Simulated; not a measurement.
# C2H4OSSe: molecular dynamics (part 1 of 2)

System: C2H4OSSe, SMILES COC(S)=[Se].
Method: UKS BLYP-d3bj/6-31G*.

The geometry comes from this level: PBE0-D4/def2-TZVP. Figures and captions count atoms from 1; the log counts them from 0 in places.

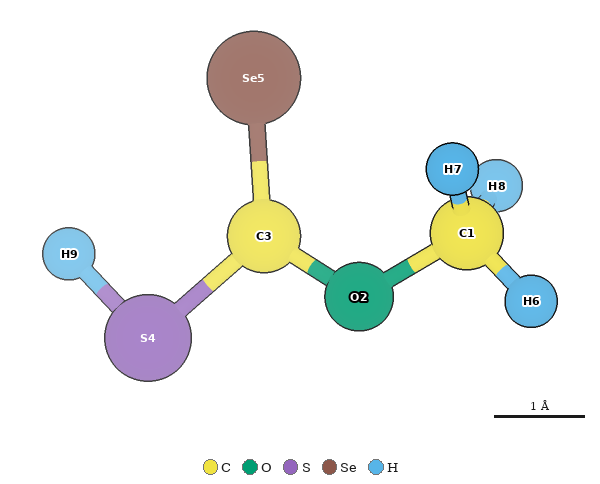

*The input geometry (ball-and-stick view, seen at a tilt; atoms are numbered from 1 in the order of the input).*

Bond lengths as drawn: C–H 1.09 Å, C–O 1.32 to 1.42 Å, C–S 1.74 Å, C–Se 1.79 Å and H–S 1.34 Å.

### Input
```yaml
crystal:
  periodic: [false, false, false]
  atoms:
    - {symbol: C, position_ang: [1.251159, 0.842048, -0.011116]}
    - {symbol: O, position_ang: [0.561612, -0.332395, -0.429929]}
    - {symbol: C, position_ang: [-0.678108, -0.520625, -0.024506]}
    - {symbol: S, position_ang: [-1.239301, -2.029106, -0.698295]}
    - {symbol: Se, position_ang: [-1.630389, 0.564199, 1.027564]}
    - {symbol: H, position_ang: [2.237482, 0.769665, -0.463620]}
    - {symbol: H, position_ang: [1.317223, 0.869217, 1.077374]}
    - {symbol: H, position_ang: [0.721964, 1.730545, -0.358211]}
    - {symbol: H, position_ang: [-2.453042, -1.939849, -0.136362]}
basis:
  gaussian: {orbitals: "6-31G*"}
magnetization: {spin_polarized: true, initial_magnetization: 0}
hamiltonian: {xc: {name: BLYP}, dispersion: d3bj}
md: {timestep: 0.5 fs, n_steps: 20, ensemble: nve, temperature: 500, initial_velocities: maxwell_boltzmann, seed: 677}
```

Launched with:
```bash
dft run in.yaml --threads 4 --pin off --events-out ev --progress --plain --max-ram 10444MiB
```

### Output
```
Functional definition: BLYP
  name "BLYP"
  cite "Becke, Phys. Rev. A 38, 3098 (1988) doi:10.1103/PhysRevA.38.3098"
  cite "Lee, Yang & Parr, Phys. Rev. B 37, 785 (1988) doi:10.1103/PhysRevB.37.785"
  parameter beta = 0.0042
  parameter a = 0.04918
  parameter b = 0.132
  parameter c = 0.2533
  parameter d = 0.349
  exchange = b88_x(beta = beta)
  correlation = lyp_c(a = a, b = b, c = c, d = d)
1223 factors; their error is unknown
mean field evaluation 1: about -80357.2089 eV, gradient 3.2e1 eV
mean field evaluation 2: about -80342.7143 eV, gradient 6.4e1 eV
mean field evaluation 4: about -80361.6369 eV, gradient 5.9e0 eV
mean field evaluation 8: about -80361.8132 eV, gradient 3.2e-1 eV
mean field evaluation 16: about -80361.7237 eV, gradient 9.6e-4 eV
mean field -80361.72366493 eV, -2953.2388735535 hartree, gradient 4.4e-5 eV, S^2 0.000000; 0 other end points of the search recorded, 0 dependent functions left out
the calculation of the forces begins
reference -80361.72398196 eV, -2953.2388852039 hartree; 37, 37 occupied and 70, 70 virtual orbitals, 1223 factors
md step     0: t =     0.00 fs  T =   500.0 K  F+E_penalty+E_count = -80362.25478479 eV  E_kin = 0.452410 eV  conserved = -80361.80237480 eV  (33 SCF iters)
these checks for a lower state are left out or cut short: starts, cluster_reference, orbital_swaps, neighbouring_geometries, increment
1223 factors; their error is unknown
mean field -80361.71202921 eV, -2953.2384459488 hartree, gradient 1.1e-5 eV, S^2 0.000000; 0 other end points of the search recorded, 0 dependent functions left out
[... from here on the field's lines of each further geometry are left out, up to the last ...]
md step     1: t =     0.50 fs  T =   487.4 K  F+E_penalty+E_count = -80362.24325410 eV  E_kin = 0.441027 eV  conserved = -80361.80222707 eV  (34 SCF iters)
md step     2: t =     1.00 fs  T =   463.0 K  F+E_penalty+E_count = -80362.22085682 eV  E_kin = 0.418923 eV  conserved = -80361.80193333 eV  (34 SCF iters)
md step     3: t =     1.50 fs  T =   431.6 K  F+E_penalty+E_count = -80362.19213105 eV  E_kin = 0.390530 eV  conserved = -80361.80160153 eV  (34 SCF iters)
md step     4: t =     2.00 fs  T =   398.8 K  F+E_penalty+E_count = -80362.16222655 eV  E_kin = 0.360883 eV  conserved = -80361.80134343 eV  (34 SCF iters)
md step     5: t =     2.50 fs  T =   369.1 K  F+E_penalty+E_count = -80362.13520026 eV  E_kin = 0.333977 eV  conserved = -80361.80122369 eV  (34 SCF iters)
md step     6: t =     3.00 fs  T =   344.5 K  F+E_penalty+E_count = -80362.11299427 eV  E_kin = 0.311751 eV  conserved = -80361.80124285 eV  (36 SCF iters)
md step     7: t =     3.50 fs  T =   325.0 K  F+E_penalty+E_count = -80362.09538566 eV  E_kin = 0.294035 eV  conserved = -80361.80135114 eV  (36 SCF iters)
md step     8: t =     4.00 fs  T =   308.6 K  F+E_penalty+E_count = -80362.08071949 eV  E_kin = 0.279237 eV  conserved = -80361.80148221 eV  (36 SCF iters)
md step     9: t =     4.50 fs  T =   293.3 K  F+E_penalty+E_count = -80362.06692975 eV  E_kin = 0.265346 eV  conserved = -80361.80158346 eV  (34 SCF iters)
md step    10: t =     5.00 fs  T =   277.1 K  F+E_penalty+E_count = -80362.05238712 eV  E_kin = 0.250762 eV  conserved = -80361.80162517 eV  (34 SCF iters)
md step    11: t =     5.50 fs  T =   259.5 K  F+E_penalty+E_count = -80362.03639199 eV  E_kin = 0.234793 eV  conserved = -80361.80159945 eV  (35 SCF iters)
md step    12: t =     6.00 fs  T =   240.8 K  F+E_penalty+E_count = -80362.01936137 eV  E_kin = 0.217857 eV  conserved = -80361.80150418 eV  (36 SCF iters)
md step    13: t =     6.50 fs  T =   222.7 K  F+E_penalty+E_count = -80362.00286768 eV  E_kin = 0.201524 eV  conserved = -80361.80134345 eV  (36 SCF iters)
md step    14: t =     7.00 fs  T =   208.2 K  F+E_penalty+E_count = -80361.98954512 eV  E_kin = 0.188408 eV  conserved = -80361.80113709 eV  (36 SCF iters)
md step    15: t =     7.50 fs  T =   200.9 K  F+E_penalty+E_count = -80361.98272472 eV  E_kin = 0.181791 eV  conserved = -80361.80093336 eV  (36 SCF iters)
md step    16: t =     8.00 fs  T =   204.3 K  F+E_penalty+E_count = -80361.98562559 eV  E_kin = 0.184816 eV  conserved = -80361.80080991 eV  (36 SCF iters)
md step    17: t =     8.50 fs  T =   220.3 K  F+E_penalty+E_count = -80362.00014719 eV  E_kin = 0.199304 eV  conserved = -80361.80084274 eV  (35 SCF iters)
md step    18: t =     9.00 fs  T =   248.3 K  F+E_penalty+E_count = -80362.02572126 eV  E_kin = 0.224660 eV  conserved = -80361.80106096 eV  (33 SCF iters)
md step    19: t =     9.50 fs  T =   284.6 K  F+E_penalty+E_count = -80362.05889935 eV  E_kin = 0.257482 eV  conserved = -80361.80141736 eV  (36 SCF iters)
the calculation of the forces begins
reference -80361.56746190 eV, -2953.2331331979 hartree; 37, 37 occupied and 70, 70 virtual orbitals, 1223 factors
1223 factors; their error is unknown
mean field evaluation 192: about -80361.5671 eV, gradient 2.9e-2 eV
mean field -80361.56714339 eV, -2953.2331214929 hartree, gradient 1.2e-5 eV, S^2 0.000000; 1 other end points of the search recorded, 0 dependent functions left out
the calculation of the forces begins
reference -80361.56746190 eV, -2953.2331331979 hartree; 37, 37 occupied and 70, 70 virtual orbitals, 1223 factors
md step    20: t =    10.00 fs  T =   323.0 K  F+E_penalty+E_count = -80362.09409875 eV  E_kin = 0.292297 eV  conserved = -80361.80180173 eV  (33 SCF iters)
```

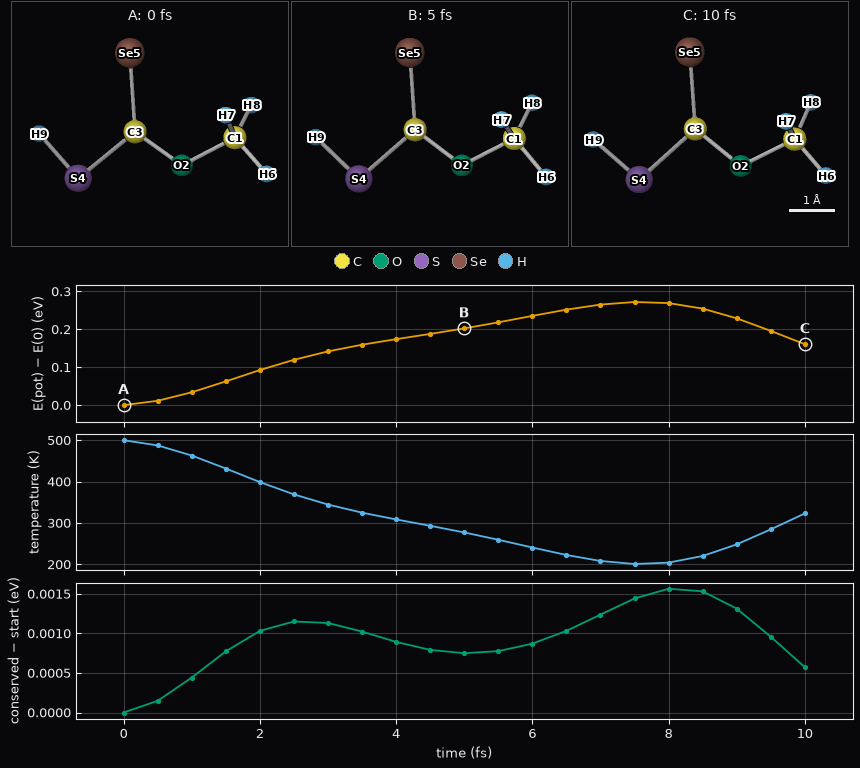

*Frames of the molecular dynamics (ball-and-stick, seen at a tilt) above the curves, on which the letters mark them.*

The trajectory kept here has 21 frames over 10 fs. The temperature starts at 500 K, ranges from 201 to 500 K and averages 245 K over the second half. The potential energy ends 0.161 eV above its first value. The conserved quantity stays within 0.0016 eV. After an unweighted best fit of the last frame on the first, the root-mean-square displacement is 0.09 Å, and H9 has moved furthest (0.16 Å).

```
Total energy: -80362.09441726 eV, -2953.2524984504 hartree
Atom 0 at     1.247181     0.821677    -0.067682 Å, force     0.283578     0.761727     1.169544 eV/Å
Atom 1 at     0.581774    -0.375836    -0.380228 Å, force    -1.383131    -0.505672    -0.997466 eV/Å
Atom 2 at    -0.738207    -0.467076    -0.042641 Å, force     1.332607    -1.416300    -0.377610 eV/Å
Atom 3 at    -1.209736    -2.035366    -0.716529 Å, force    -0.783917    -0.676172    -0.289374 eV/Å
Atom 4 at    -1.636240     0.573869     1.039206 Å, force    -1.093965     1.278433     0.935707 eV/Å
Atom 5 at     2.179736     0.751148    -0.591983 Å, force     0.827330     0.147175    -0.454710 eV/Å
Atom 6 at     1.413151     0.771615     1.015339 Å, force     0.266203     0.515003     0.253811 eV/Å
Atom 7 at     0.697073     1.753721    -0.305366 Å, force    -0.048349    -0.363183    -0.128754 eV/Å
Atom 8 at    -2.504753    -2.111269    -0.229687 Å, force     0.599644     0.258988    -0.111149 eV/Å
Dipole moment:     0.247013     0.004101    -0.118823 e Å
```

### Trajectory as extended XYZ (Å, eV, eV/Å), 21 frames, from step=0 to step=20
```
9
Properties=species:S:1:pos:R:3:forces:R:3 step=0 time_fs=0.0 energy=-80362.25478 temperature=500.0
C     1.2512    0.8420   -0.0111    0.3335   0.4254   0.1171
O     0.5616   -0.3324   -0.4299    0.8454  -0.4880  -0.6471
C    -0.6781   -0.5206   -0.0245   -0.3821   0.0618   0.1970
S    -1.2393   -2.0291   -0.6983    0.0540  -0.9987  -0.6242
Se   -1.6304    0.5642    1.0276   -0.6676   0.7260   0.7163
H     2.2375    0.7697   -0.4636    0.3202  -0.0207  -0.1458
H     1.3172    0.8692    1.0774    0.0416   0.0353   0.3290
H     0.7220    1.7305   -0.3582   -0.1352   0.2900  -0.0949
H    -2.4530   -1.9398   -0.1364   -0.4098  -0.0311   0.1528
9
Properties=species:S:1:pos:R:3:forces:R:3 step=1 time_fs=0.5 energy=-80362.24325 temperature=487.4
C     1.2477    0.8402   -0.0155    0.9276   0.1852   0.1595
O     0.5639   -0.3329   -0.4257    0.5356  -0.6373  -0.7537
C    -0.6824   -0.5168   -0.0249   -0.1992  -0.0323   0.1142
S    -1.2379   -2.0288   -0.6988    0.2452  -0.9867  -0.7067
Se   -1.6304    0.5644    1.0279   -0.7173   0.7866   0.7525
H     2.2431    0.7630   -0.4769   -0.0280   0.0471   0.0468
H     1.3142    0.8512    1.0729    0.1119   0.1262   0.3512
H     0.7265    1.7272   -0.3511   -0.2976   0.5156  -0.2035
H    -2.4486   -1.9505   -0.1452   -0.5782  -0.0044   0.2397
9
Properties=species:S:1:pos:R:3:forces:R:3 step=2 time_fs=1.0 energy=-80362.22086 temperature=463.0
C     1.2445    0.8384   -0.0198    1.4682  -0.0209   0.2293
O     0.5663   -0.3335   -0.4216    0.2233  -0.7839  -0.8600
C    -0.6867   -0.5129   -0.0253   -0.0157  -0.1309   0.0301
S    -1.2365   -2.0286   -0.6993    0.4019  -0.9688  -0.7711
Se   -1.6304    0.5646    1.0282   -0.7670   0.8480   0.7896
H     2.2487    0.7563   -0.4901   -0.3433   0.1139   0.2249
H     1.3115    0.8336    1.0693    0.1795   0.2186   0.3416
H     0.7303    1.7251   -0.3444   -0.4358   0.7058  -0.2936
H    -2.4455   -1.9611   -0.1535   -0.7111   0.0183   0.3092
9
Properties=species:S:1:pos:R:3:forces:R:3 step=3 time_fs=1.5 energy=-80362.19213 temperature=431.6
C     1.2415    0.8366   -0.0241    1.9189  -0.1645   0.3231
O     0.5687   -0.3342   -0.4177   -0.0855  -0.9249  -0.9646
C    -0.6910   -0.5091   -0.0256    0.1647  -0.2332  -0.0533
S    -1.2350   -2.0284   -0.6999    0.5100  -0.9456  -0.8121
Se   -1.6305    0.5648    1.0286   -0.8163   0.9094   0.8274
H     2.2535    0.7500   -0.5028   -0.6052   0.1766   0.3775
H     1.3092    0.8164    1.0665    0.2426   0.3126   0.3023
H     0.7331    1.7247   -0.3385   -0.5345   0.8329  -0.3557
H    -2.4441   -1.9717   -0.1610   -0.7946   0.0368   0.3554
9
Properties=species:S:1:pos:R:3:forces:R:3 step=4 time_fs=2.0 energy=-80362.16223 temperature=398.8
C     1.2390    0.8348   -0.0283    2.2566  -0.2231   0.4333
O     0.5711   -0.3350   -0.4139   -0.3852  -1.0576  -1.0657
C    -0.6953   -0.5053   -0.0260    0.3391  -0.3382  -0.1342
S    -1.2335   -2.0284   -0.7005    0.5591  -0.9182  -0.8261
Se   -1.6306    0.5650    1.0290   -0.8646   0.9702   0.8650
H     2.2568    0.7441   -0.5145   -0.8025   0.2328   0.4982
H     1.3074    0.8000    1.0644    0.2994   0.4071   0.2387
H     0.7346    1.7262   -0.3334   -0.5826   0.8751  -0.3838
H    -2.4447   -1.9821   -0.1677   -0.8192   0.0518   0.3747
9
Properties=species:S:1:pos:R:3:forces:R:3 step=5 time_fs=2.5 energy=-80362.13520 temperature=369.1
C     1.2369    0.8329   -0.0325    2.4707  -0.1857   0.5518
O     0.5734   -0.3360   -0.4102   -0.6709  -1.1794  -1.1611
C    -0.6996   -0.5016   -0.0264    0.5050  -0.4445  -0.2111
S    -1.2320   -2.0284   -0.7012    0.5453  -0.8884  -0.8127
Se   -1.6307    0.5653    1.0294   -0.9113   1.0296   0.9020
H     2.2582    0.7388   -0.5251   -0.9304   0.2811   0.5836
H     1.3064    0.7846    1.0629    0.3489   0.5008   0.1581
H     0.7347    1.7299   -0.3292   -0.5758   0.8223  -0.3769
H    -2.4472   -1.9925   -0.1735   -0.7815   0.0643   0.3663
```

Timing: the run behind this (9 atoms in its input) took 48 s (wall time) on 4 threads of Arm Neoverse V1. The host was shared, so the time is rough. The program was a development build.
